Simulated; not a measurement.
# Relaxation around a V vacancy in Li₃VO₄

A V vacancy in Li₃VO₄, a crystal with space group Pmn2₁: charge state −2, in a supercell of 63 atoms whose total spin moment was set to 1 μB. The atoms were relaxed with PBEsol.

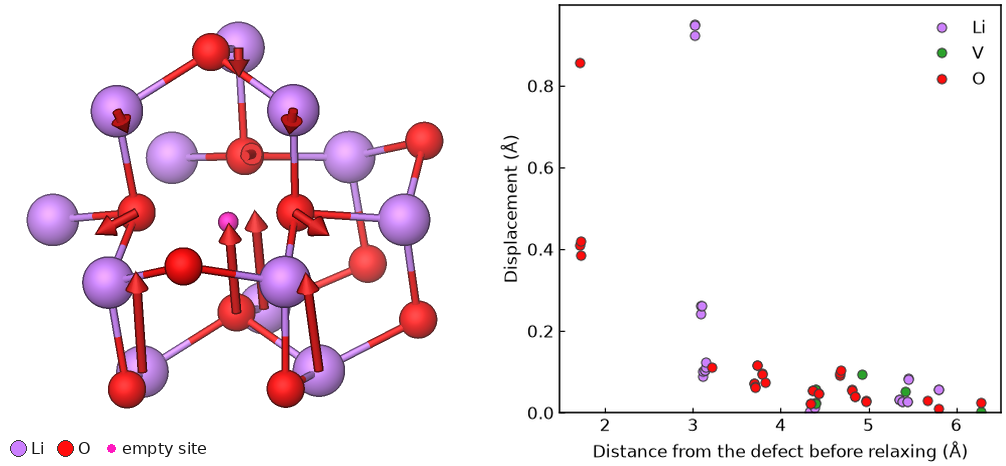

Left: the surroundings of the defect before relaxing, with arrows 2 times as long as the displacements. Right: how far each atom moves.

The nearest neighbours of the empty site are four O. Some of them move toward it and others away: O from 1.71–1.72 Å to 0.85–2.08 Å. The largest displacement is 0.95 Å; beyond 4.8 Å, half the shortest distance between a defect and its periodic image, no atom moves by more than 0.10 Å.

Cost of the run (relaxation of atoms, PBEsol, spin-polarised, Li24V7O32, 63 atoms, charge -2, k-mesh 1×1×1, cutoff 420 eV): 3.3 min of wall time on 4 threads of Arm Neoverse V1, shared host.
